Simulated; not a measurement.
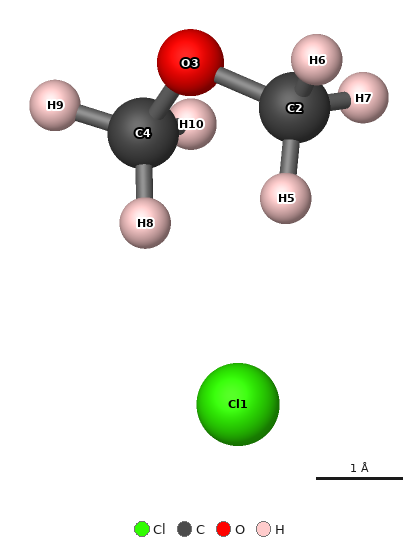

The structure as given in the input (ball-and-stick view, seen at a tilt; atoms are numbered from 1 in the order of the input). Bond lengths as drawn: C–H 1.09 to 1.10 Å and C–O 1.41 Å.

Run report: C$_{2}$H$_{6}$ClO (charge −1), geometry relaxation

The run: geometry relaxation of C$_{2}$H$_{6}$ClO, charge −1, SMILES [Cl-].COC. Method and program: RKS PBE-D4/def2-SVPD.

Figures and captions count atoms from 1; the log counts them from 0 in places.

The input
```yaml
crystal:
  periodic: [false, false, false]
  atoms:
    - {symbol: Cl, position_ang: [-0.107400, 0.025300, -2.990200]}
    - {symbol: C, position_ang: [1.084200, 0.452100, 0.313700]}
    - {symbol: O, position_ang: [0.246900, -0.449400, 1.002600]}
    - {symbol: C, position_ang: [-1.035900, -0.506700, 0.418600]}
    - {symbol: H, position_ang: [1.041200, 0.276000, -0.762400]}
    - {symbol: H, position_ang: [2.099100, 0.293100, 0.677900]}
    - {symbol: H, position_ang: [0.786500, 1.489500, 0.511200]}
    - {symbol: H, position_ang: [-0.962300, -0.598600, -0.667100]}
    - {symbol: H, position_ang: [-1.540400, -1.378700, 0.836600]}
    - {symbol: H, position_ang: [-1.612000, 0.397300, 0.659100]}
basis:
  gaussian: {orbitals: def2-SVPD}
total_charge: -1
hamiltonian: {xc: pbe, dispersion: d4}
relax: {f_tol: 0.03, max_steps: 250}
```

Hardware: 4 threads of AMD EPYC, 31 GiB of memory available, shared host.

Command:
```bash
dft run in.yaml --threads 4 --pin off --events-out ev --progress --plain --max-ram 9574MiB
```

The program's output
```
Functional definition: PBE
  name "PBE"
  cite "Perdew, Burke & Ernzerhof, Phys. Rev. Lett. 77, 3865 (1996) doi:10.1103/PhysRevLett.77.3865"
  parent pbe
  parameter kappa = 0.804
  parameter beta = 0.06672455060314922
  exchange = pbe_x(kappa = kappa, mu = beta*pi^2/3)
  correlation = pbe_c(beta = beta)
1183 factors; their error is unknown
mean field evaluation 1: about -16723.4036 eV, gradient 3.3e1 eV
mean field evaluation 2: about -16721.4076 eV, gradient 4.3e1 eV
mean field evaluation 4: about -16726.2984 eV, gradient 2.8e0 eV
mean field evaluation 8: about -16726.3157 eV, gradient 4.8e-2 eV
mean field evaluation 16: about -16726.2573 eV, gradient 1.7e-4 eV
mean field -16726.25732404 eV, -614.6786191941 hartree, gradient 1.4e-5 eV, S^2 0.000000; 0 other end points of the search recorded, 0 dependent functions left out
the calculation of the forces begins
reference -16726.25736757 eV, -614.6786207938 hartree; 22, 22 occupied and 116, 116 virtual orbitals, 1183 factors
relax step   1: F+E_penalty+E_count = -16726.42069408 eV  Δ(F+E_penalty+E_count) = +0.000e0 eV  max|allowed force component| = 7.622e-1 eV/Å  Δτ_max = 0.0000 Å  (29 SCF iters, accepted)
these checks for a lower state are left out or cut short: starts, cluster_reference, orbital_swaps, neighbouring_geometries, increment
1183 factors; their error is unknown
mean field -16726.31307304 eV, -614.6806679321 hartree, gradient 2.0e-5 eV, S^2 0.000000; 0 other end points of the search recorded, 0 dependent functions left out
the calculation of the forces begins
reference -16726.31311706 eV, -614.6806695497 hartree; 22, 22 occupied and 116, 116 virtual orbitals, 1183 factors
relax step   2: F+E_penalty+E_count = -16726.47375431 eV  Δ(F+E_penalty+E_count) = -5.306e-2 eV  max|allowed force component| = 1.941e-1 eV/Å  Δτ_max = 0.0775 Å  (30 SCF iters, accepted)
these checks for a lower state are left out or cut short: starts, cluster_reference, orbital_swaps, neighbouring_geometries, increment
1183 factors; their error is unknown
mean field evaluation 32: about -16726.3192 eV, gradient 2.1e-5 eV
mean field -16726.31923335 eV, -614.6808943192 hartree, gradient 2.1e-5 eV, S^2 0.000000; 0 other end points of the search recorded, 0 dependent functions left out
the calculation of the forces begins
reference -16726.31927760 eV, -614.6808959455 hartree; 22, 22 occupied and 116, 116 virtual orbitals, 1183 factors
relax step   3: F+E_penalty+E_count = -16726.47896506 eV  Δ(F+E_penalty+E_count) = -5.211e-3 eV  max|allowed force component| = 2.770e-2 eV/Å  Δτ_max = 0.0500 Å  (30 SCF iters, accepted)
```

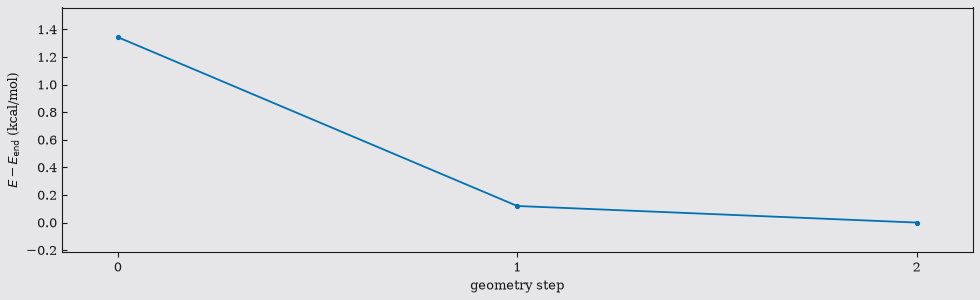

Progress of the relaxation, step by step (the first geometry is step 0 here and step 1 in the log).

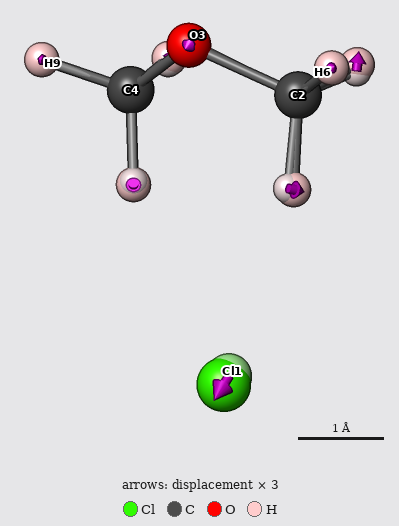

Start (faint) and end (solid) with the displacements as pink arrows, magnified 3 times (ball-and-stick view, seen at a tilt). The two geometries are laid on each other by the best rigid fit. The energy falls by 1.34 kcal/mol in 2 geometry steps. The largest force component goes from 0.76 to 0.028 eV/Å. The atom that moves furthest after the best rigid fit is Cl1 (0.13 Å). By element the largest moves are Cl 0.13 Å, H 0.08 Å, O 0.05 Å, C 0.02 Å. Distances before and after: C2–H5 1.091 → 1.116 Å, C2–H7 1.097 → 1.120 Å, C2–H6 1.090 → 1.108 Å, C2–O3 1.410 → 1.422 Å. (Atoms are counted from 1 in the order of the input.)

```
1183 factors; their error is unknown
mean field -16726.31923335 eV, -614.6808943192 hartree, gradient 2.2e-5 eV, S^2 0.000000; 1 other end points of the search recorded, 0 dependent functions left out
the calculation of the forces begins
reference -16726.31927760 eV, -614.6808959455 hartree; 22, 22 occupied and 116, 116 virtual orbitals, 1183 factors
Total energy: -16726.47900931 eV, -614.6867659774 hartree
Atom 0 at    -0.093117    -0.061069    -3.079741 Å, force    -0.001503    -0.001101     0.001346 eV/Å
Atom 1 at     1.094955     0.461199     0.326895 Å, force    -0.006002     0.025258    -0.016619 eV/Å
Atom 2 at     0.265823    -0.492786     0.979090 Å, force     0.000106     0.001008    -0.018343 eV/Å
Atom 3 at    -1.042646    -0.510165     0.422800 Å, force    -0.013218     0.007915    -0.013265 eV/Å
Atom 4 at     1.040977     0.353588    -0.783038 Å, force     0.001072    -0.012577     0.027695 eV/Å
Atom 5 at     2.130073     0.294242     0.685341 Å, force    -0.008040     0.002274    -0.004228 eV/Å
Atom 6 at     0.788909     1.505260     0.590738 Å, force    -0.000474    -0.021650     0.006748 eV/Å
Atom 7 at    -1.008066    -0.571622    -0.690869 Å, force     0.010366    -0.004391     0.012600 eV/Å
Atom 8 at    -1.566568    -1.390988     0.844181 Å, force     0.004827     0.008235     0.000086 eV/Å
Atom 9 at    -1.610440     0.412241     0.704604 Å, force     0.012867    -0.004971     0.003980 eV/Å
Dipole moment:     0.019803     0.085926     1.524145 e Å
```

Trajectory as extended XYZ (Å, eV, eV/Å), 3 frames, from step=1 to step=3
```
10
Properties=species:S:1:pos:R:3:forces:R:3 step=1 energy=-16726.42069
Cl   -0.1074    0.0253   -2.9902   -0.0075  -0.0168  -0.1121
C     1.0842    0.4521    0.3137   -0.0277  -0.2149   0.2635
O     0.2469   -0.4494    1.0026    0.1447  -0.3190   0.4217
C    -1.0359   -0.5067    0.4186    0.2218  -0.0865   0.2555
H     1.0412    0.2760   -0.7624   -0.0213  -0.0209  -0.7622
H     2.0991    0.2931    0.6779    0.5741  -0.0341   0.2400
H     0.7865    1.4895    0.5112   -0.1407   0.6490   0.0865
H    -0.9623   -0.5986   -0.6671   -0.0384  -0.0162  -0.7364
H    -1.5404   -1.3787    0.8366   -0.3268  -0.4304   0.2470
H    -1.6120    0.3973    0.6591   -0.3782   0.4897   0.0965
10
Properties=species:S:1:pos:R:3:forces:R:3 step=2 energy=-16726.47375
Cl   -0.1016   -0.0196   -3.0531   -0.0022  -0.0087  -0.0282
C     1.0937    0.4570    0.3235   -0.0202  -0.0554   0.0163
O     0.2567   -0.4715    0.9942    0.0500  -0.1188   0.1221
C    -1.0416   -0.5107    0.4239    0.0708  -0.0206   0.0274
H     1.0451    0.3183   -0.7761   -0.0043  -0.0076  -0.1846
H     2.1222    0.2945    0.6872    0.1463  -0.0166   0.0713
H     0.7926    1.5025    0.5528   -0.0470   0.1920   0.0488
H    -0.9904   -0.5846   -0.6815   -0.0063  -0.0070  -0.1941
H    -1.5586   -1.3899    0.8442   -0.0786  -0.1141   0.0758
H    -1.6182    0.4038    0.6850   -0.1085   0.1568   0.0453
10
Properties=species:S:1:pos:R:3:forces:R:3 step=3 energy=-16726.47896
Cl   -0.0931   -0.0611   -3.0797   -0.0015  -0.0011   0.0013
C     1.0950    0.4612    0.3269   -0.0060   0.0253  -0.0166
O     0.2658   -0.4928    0.9791    0.0001   0.0010  -0.0183
C    -1.0426   -0.5102    0.4228   -0.0132   0.0079  -0.0133
H     1.0410    0.3536   -0.7830    0.0011  -0.0126   0.0277
H     2.1301    0.2942    0.6853   -0.0080   0.0023  -0.0042
H     0.7889    1.5053    0.5907   -0.0005  -0.0216   0.0067
H    -1.0081   -0.5716   -0.6909    0.0104  -0.0044   0.0126
H    -1.5666   -1.3910    0.8442    0.0048   0.0082   0.0001
H    -1.6104    0.4122    0.7046    0.0129  -0.0050   0.0040
```

Summary

```json
{"quantity": "outcome", "value": "converged"}
{"quantity": "total energy", "value": "−16726.4790 eV"}
{"quantity": "mean-field energy", "value": "−16726.3193 eV"}
{"quantity": "dispersion energy", "value": "−0.1597 eV"}
{"quantity": "SCF solution under orbital rotations", "value": "stable"}
{"quantity": "largest force (length of the vector) at the end", "value": "0.031 eV/Å"}
{"quantity": "wall time", "value": "11 s (CPU time 33 s)"}
{"quantity": "peak memory", "value": "0.17 GiB"}
```
